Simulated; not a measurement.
# MgB2: energies, forces and stress near the listed structure

A set of self-consistent runs on MgB2 under moves of single atoms, further strains and shifts, distortions that keep the symmetry, other functionals, to map its energy surface near the listed cell.

Computed with an electronic-structure code (DFT PBEsol, scalar-relativistic, plane waves, PAW, unless a step's input says otherwise).

2 further runs of the same task are left out: 1 that didn't finish, 1 set aside as unsound or not needed.

**1. The system as given**

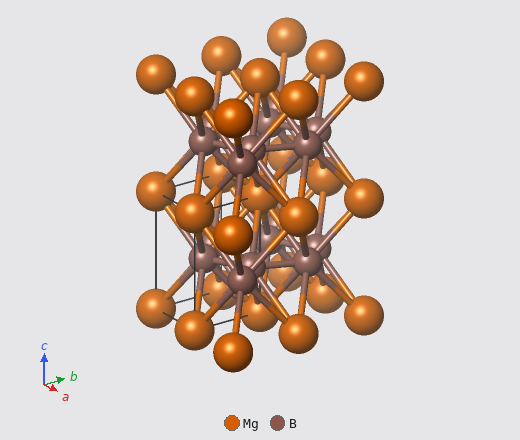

Start, viewed slightly off an axis; magnesium orange, boron brown. 2×2×2 cells are drawn. Atoms on the faces are drawn again on the opposite ones.

Coordinates:

```xyz
3
Lattice="3.0850 0.0000 0.0000 -1.5425 2.6717 0.0000 0.0000 0.0000 3.5230" Properties=species:S:1:pos:R:3 pbc="T T T"
Mg    0.0000    0.0000    0.0000
B     0.0000    1.7811    1.7615
B     1.5425    0.8906    1.7615
```

The structure comes from the Crystallography Open Database.

**2. Reference: the cell as listed**

Input file input.yaml:

```yaml
crystal:
  lattice:
    - [3.0850007055, 0.0, 0.0]
    - [-1.5425003528, 2.6716889817, 0.0]
    - [0.0, 0.0, 3.523]
  atoms:
    - { symbol: Mg, position: [0.0, 0.0, 0.0] }
    - { symbol: B, position: [0.3333333333, 0.6666666667, 0.5] }
    - { symbol: B, position: [0.6666666667, 0.3333333333, 0.5] }
basis:
  ecutwfc: 420
kpoints:
  mp_grid: { grid: [15, 15, 12] }
hamiltonian:
  xc: pbesol
scf:
  occupations: { method: gaussian, width: 0.1 }
output:
  forces: true
  stress: true
  eigenvalues: true
  populations: true
```

Started as:

```
$ dft run input.yaml --threads 1 --pin off --max-ram 1331MiB --backend cpu --events-out ev --progress --plain --runs-dir out
```

The log of the run (excerpt; [...] marks lines left out):

```text
Warning: RAYON_NUM_THREADS=1 ignored (pool sized by the plan → 1); use --threads N
[...]
Pseudopotentials: kind: paw
Pseudopotential: Mg, paw, valence charge 10, recommended cutoff 420 eV (normal), Mg.paw
Pseudopotential: B, paw, valence charge 3, recommended cutoff 420 eV (normal), B.paw
Functional definition: PBEsol
[...]
Crystal: 3 atoms, lattice volume = 29.037 Å³
Basis set: ecut = 420 eV, 563 PW (Γ), exchange–correlation on 48×48×48 points (8 copies of the dense FFT grid, shifted against one another)
Bands: 12, of which v1, the nominal top of the filled ones, is band 8 counted from 1 (7 counted from 0)
Symmetry: 24 space group operations
Space group: P6/mmm (ITA 191), of the structure as read, at distance tolerance 3.1e-5 Å
k-points: 189 of 2700
[...]
SCF iter   1: F=—  HF=-2217.786594 eV  |F-HF|=—  |Δ(HF+E_count)|=         —  Δρ=3.94e-3  dr2=6.02e-3  ethr=1.77e-3  ⟨swp⟩=5.0  Hψ=11981  notcnv=0
[...]
SCF iter   6: F=-2217.785027 eV  HF=-2217.785027 eV  |F-HF|=2.71e-9  |Δ(HF+E_count)|=   3.21e-8  Δρ=3.81e-6  dr2=2.07e-9  ethr=6.25e-10  ⟨swp⟩=4.5  Hψ=7879  notcnv=0
[...]
SCF converged after 6 iterations
Free energy (F): -2217.785027 eV
[...]
E sigma→0 (E₀):  -2217.782833 eV
Entropy (-TS):   -0.004387 eV (-1.462 meV/atom)
Fermi energy:    9.158732 eV
[...]
--- Forces (eV/Å), atoms counted from 1 ---
  atom   1  Mg     0.00000000    -0.00000000     0.00000000
  atom   2  B      0.00000000    -0.00000000     0.00000000
  atom   3  B     -0.00000000     0.00000000     0.00000000
[...]
--- Stress (GPa, compression-positive) ---
       -3.738344       0.000000       0.000000
        0.000000      -3.738344       0.000000
        0.000000       0.000000      -1.979490
  P = ⅓ Tr σ = -3.1521 GPa (-31.521 kbar)
--- Band table (eV; the first three rows and the last of 189) ---
  k-point 0: bands = ["-65.6023", "-32.5417", "-32.5417", "-32.5294", "-3.2347", "6.2364", "9.5407", "9.5407", "10.7876", "15.4392", "15.4392", "17.2642"]
[...]
--- Löwdin populations: 3 sites ---
  site symbol       q [e]
     0     Mg      8.3461
     1      B      3.7881
     2      B      3.7881
  spilling = 0.004858 (of n_electrons = 16.000000)
```

It took 7.8 s on 1 thread of an Arm CPU, shared host; peak memory 0.36 GiB.

Site by site:

| atom | Löwdin electrons |
| --- | --- |
| Mg1 | 8.35 |
| B2 | 3.79 |
| B3 | 3.79 |

**3. Changed: dr2_threshold 1.0e-08, accuracy low**

input.yaml, as its differences from that of step 2:

```diff
@@ -17,6 +17,7 @@
   occupations: { method: gaussian, width: 0.1 }
+  convergence: { dr2_threshold: 1.0e-08 }
 output:
   forces: true
+  eigenvalues: true
   stress: true
-  eigenvalues: true
-  populations: true
+accuracy: low
```

Started as:

```
$ dft run input.yaml --threads 1 --pin off --max-ram 1331MiB --backend cpu --events-out ev --progress --plain --runs-dir out
```

The log of the run (excerpt; [...] marks lines left out):

```text
Warning: output.stress: scf.convergence.dr2_threshold = 1e-8 eV is looser than the 3e-10 eV advised for a printed stress (1e-10 eV for each atom of the cell: 3). What an SCF threshold leaves in a stress goes as its square root, and in the free energy as the threshold itself, and one [...]
Warning: RAYON_NUM_THREADS=1 ignored (pool sized by the plan → 1); use --threads N
[...]
Pseudopotentials: kind: paw
Pseudopotential: Mg, paw, valence charge 10, recommended cutoff 420 eV (normal), Mg.paw
Pseudopotential: B, paw, valence charge 3, recommended cutoff 420 eV (normal), B.paw
Functional definition: PBEsol
[...]
Crystal: 3 atoms, lattice volume = 29.037 Å³
Basis set: ecut = 420 eV, 563 PW (Γ), exchange–correlation on 48×48×48 points (8 copies of the dense FFT grid, shifted against one another)
Bands: 12, of which v1, the nominal top of the filled ones, is band 8 counted from 1 (7 counted from 0)
Symmetry: 24 space group operations
Space group: P6/mmm (ITA 191), of the structure as read, at distance tolerance 3.1e-5 Å
k-points: 189 of 2700
[...]
SCF iter   1: F=—  HF=-2217.786594 eV  |F-HF|=—  |Δ(HF+E_count)|=         —  Δρ=3.94e-3  dr2=6.02e-3  ethr=1.77e-3  ⟨swp⟩=5.0  Hψ=11981  notcnv=0
[...]
SCF iter   6: F=-2217.785027 eV  HF=-2217.785027 eV  |F-HF|=2.71e-9  |Δ(HF+E_count)|=   3.21e-8  Δρ=3.81e-6  dr2=2.07e-9  ethr=6.25e-11  ⟨swp⟩=5.3  Hψ=8271  notcnv=0
[...]
SCF converged after 6 iterations
Free energy (F): -2217.785027 eV
[...]
E sigma→0 (E₀):  -2217.782833 eV
Entropy (-TS):   -0.004387 eV (-1.462 meV/atom)
Fermi energy:    9.158732 eV
[...]
--- Forces (eV/Å), atoms counted from 1 ---
  atom   1  Mg     0.00000000    -0.00000000     0.00000000
  atom   2  B     -0.00000000    -0.00000000     0.00000000
  atom   3  B      0.00000000     0.00000000     0.00000000
[...]
--- Stress (GPa, compression-positive) ---
       -3.738343       0.000000       0.000000
        0.000000      -3.738343       0.000000
        0.000000       0.000000      -1.979490
  P = ⅓ Tr σ = -3.1521 GPa (-31.521 kbar)
--- Band table (eV; the first three rows and the last of 189) ---
  k-point 0: bands = ["-65.6023", "-32.5417", "-32.5417", "-32.5294", "-3.2347", "6.2364", "9.5407", "9.5407", "10.7876", "15.4392", "15.4392", "17.2642"]
[...]
```

It took 5.8 s on 1 thread of an Arm CPU, shared host; peak memory 0.37 GiB.

| run | ending | energy change | pressure (GPa) | gap (eV) | force (eV/Å) | cycles | time |
| --- | --- | --- | --- | --- | --- | --- | --- |
| step 2 | converged | 0 | -3.2 | 0.00 | 0.00 | 6 | 7.8 s |
| variant | converged | 0.0 meV/atom | -3.2 | 0.00 | 0.00 | 6 | 5.8 s |

Energy and cycle count are those of the reference, so the change (convergence setting) left the result and the number of cycles as they were.

**4. A change within a subgroup**

The change: strain xx, yy, zz, yz, xz, xy = +0.6, -1.5, +0.3, +0.0, +0.0, -2.0 %; atoms moved by 0.15 Å root mean square, at most 0.19 Å.

Input file input.yaml:

```yaml
crystal:
  lattice:
    - [3.1030788097, -0.0617000141, 0.0]
    - [-1.6049731845, 2.6615285629, 0.0]
    - [0.0, 0.0, 3.53406222]
  atoms:
    - { symbol: Mg, position: [-0.000465386, 0.0068423206, 0.0] }
    - { symbol: B, position: [0.277788636, 0.6696379793, 0.5] }
    - { symbol: B, position: [0.72267675, 0.3235197001, 0.5] }
basis:
  ecutwfc: 420
kpoints:
  mp_grid: { grid: [14, 14, 10] }
hamiltonian:
  xc: pbesol
scf:
  occupations: { method: gaussian, width: 0.1 }
output:
  forces: true
  stress: true
  eigenvalues: true
  populations: true
```

Started as:

```
$ dft run input.yaml --threads 1 --pin off --max-ram 1331MiB --backend cpu --events-out ev --progress --plain --runs-dir out
```

The log of the run (excerpt; [...] marks lines left out):

```text
Warning: RAYON_NUM_THREADS=1 ignored (pool sized by the plan → 1); use --threads N
[...]
Pseudopotentials: kind: paw
Pseudopotential: Mg, paw, valence charge 10, recommended cutoff 420 eV (normal), Mg.paw
Pseudopotential: B, paw, valence charge 3, recommended cutoff 420 eV (normal), B.paw
Functional definition: PBEsol
[...]
Crystal: 3 atoms, lattice volume = 28.838 Å³
Basis set: ecut = 420 eV, 551 PW (Γ), exchange–correlation on 48×48×48 points (8 copies of the dense FFT grid, shifted against one another)
Bands: 12, of which v1, the nominal top of the filled ones, is band 8 counted from 1 (7 counted from 0)
Symmetry: 2 space group operations
Space group: Pm (ITA 6), of the structure as read, at distance tolerance 3.1e-5 Å
k-points: 600 of 1960 (time reversal used)
[...]
SCF converged after 6 iterations
Free energy (F): -2217.034280 eV
[...]
E sigma→0 (E₀):  -2217.033124 eV
Entropy (-TS):   -0.002312 eV (-0.771 meV/atom)
Fermi energy:    9.458583 eV
[...]
--- Forces (eV/Å), atoms counted from 1 ---
  atom   1  Mg     0.11590013    -0.13748466     0.00000000
  atom   2  B      4.98398103     3.02740236     0.00000000
  atom   3  B     -5.09992438    -2.88992330     0.00000000
[...]
--- Stress (GPa, compression-positive) ---
       19.896303      17.201732       0.000000
       17.201733      12.787222       0.000000
        0.000000       0.000000      -0.123032
  P = ⅓ Tr σ = 10.8535 GPa (108.535 kbar)
--- Band table (eV; the first three rows and the last of 600) ---
  k-point 0: bands = ["-65.5861", "-32.5315", "-32.5183", "-32.5126", "-3.2646", "6.0254", "7.5589", "10.6534", "12.2606", "12.3146", "17.4084", "18.9859"]
[...]
--- Löwdin populations: 3 sites ---
  site symbol       q [e]
     0     Mg      8.3403
     1      B      3.7866
     2      B      3.7872
  spilling = 0.005365 (of n_electrons = 16.000000)
```

It took 40 s on 1 thread of an Arm CPU, shared host; peak memory 0.55 GiB.

By site:

| atom | Löwdin electrons |
| --- | --- |
| Mg1 | 8.34 |
| B2 | 3.79 |
| B3 | 3.79 |

**5. Another functional, on a distorted cell: r2SCAN**

Against the listed cell: strain xx, yy, zz, yz, xz, xy = -5.7, -5.7, +3.3, +0.0, +0.0, +0.0 %.

Input file input.yaml:

```yaml
crystal:
  lattice:
    - [2.9104205156, 0.0, 0.0]
    - [-1.4552102578, 2.5204981022, 0.0]
    - [0.0, 0.0, 3.64070343]
  atoms:
    - { symbol: Mg, position: [0.0, 0.0, 0.0] }
    - { symbol: B, position: [0.3333333333, 0.6666666667, 0.5] }
    - { symbol: B, position: [0.6666666667, 0.3333333333, 0.5] }
basis:
  ecutwfc: 500
kpoints:
  mp_grid: { grid: [15, 15, 12] }
hamiltonian:
  xc: r2scan
scf:
  occupations: { method: gaussian, width: 0.1 }
output:
  forces: true
  stress: true
  eigenvalues: true
  populations: true
```

Started as:

```
$ dft run input.yaml --threads 1 --pin off --max-ram 1331MiB --backend cpu --events-out ev --progress --plain --runs-dir out
```

The log of the run (excerpt; [...] marks lines left out):

```text
Warning: RAYON_NUM_THREADS=1 ignored (pool sized by the plan → 1); use --threads N
[...]
Pseudopotentials: kind: paw
Pseudopotential: Mg, paw, valence charge 10, recommended cutoff 500 eV (meta_gga), Mg.paw
Pseudopotential: B, paw, valence charge 3, recommended cutoff 500 eV (meta_gga), B.paw
Functional definition: r2SCAN
[...]
Crystal: 3 atoms, lattice volume = 26.707 Å³
Basis set: ecut = 500 eV, 709 PW (Γ), exchange–correlation on 96×96×108 points (64 copies of the dense FFT grid, shifted against one another)
Bands: 12, of which v1, the nominal top of the filled ones, is band 8 counted from 1 (7 counted from 0)
Symmetry: 24 space group operations
Space group: P6/mmm (ITA 191), of the structure as read, at distance tolerance 3.0e-5 Å
k-points: 189 of 2700
[...]
SCF converged after 6 iterations
Free energy (F): -2239.770952 eV
[...]
E sigma→0 (E₀):  -2239.769271 eV
Entropy (-TS):   -0.003363 eV (-1.121 meV/atom)
Fermi energy:    10.430236 eV
[...]
--- Forces (eV/Å), atoms counted from 1 ---
  atom   1  Mg     0.00000000    -0.00000000     0.00000000
  atom   2  B      0.00000000    -0.00000000     0.00000000
  atom   3  B      0.00000000     0.00000000     0.00000000
[...]
--- Stress (GPa, compression-positive) ---
       31.653904       0.000000       0.000000
        0.000000      31.653904       0.000000
        0.000000       0.000000     -10.490759
  P = ⅓ Tr σ = 17.6057 GPa (176.057 kbar)
--- Band table (eV; the first three rows and the last of 189) ---
  k-point 0: bands = ["-68.0941", "-33.1912", "-33.1912", "-33.1590", "-3.5869", "5.9457", "10.8392", "11.2166", "11.2166", "18.2820", "18.2820", "21.3076"]
[...]
--- Löwdin populations: 3 sites ---
  site symbol       q [e]
     0     Mg      8.3302
     1      B      3.7905
     2      B      3.7905
  spilling = 0.005555 (of n_electrons = 16.000000)
```

Run time: 16 s. Hardware: 1 thread of an Arm CPU, shared host; peak memory 0.44 GiB.

By site:

| atom | Löwdin electrons |
| --- | --- |
| Mg1 | 8.33 |
| B2 | 3.79 |
| B3 | 3.79 |

(Part 1 of 2 ends here.)
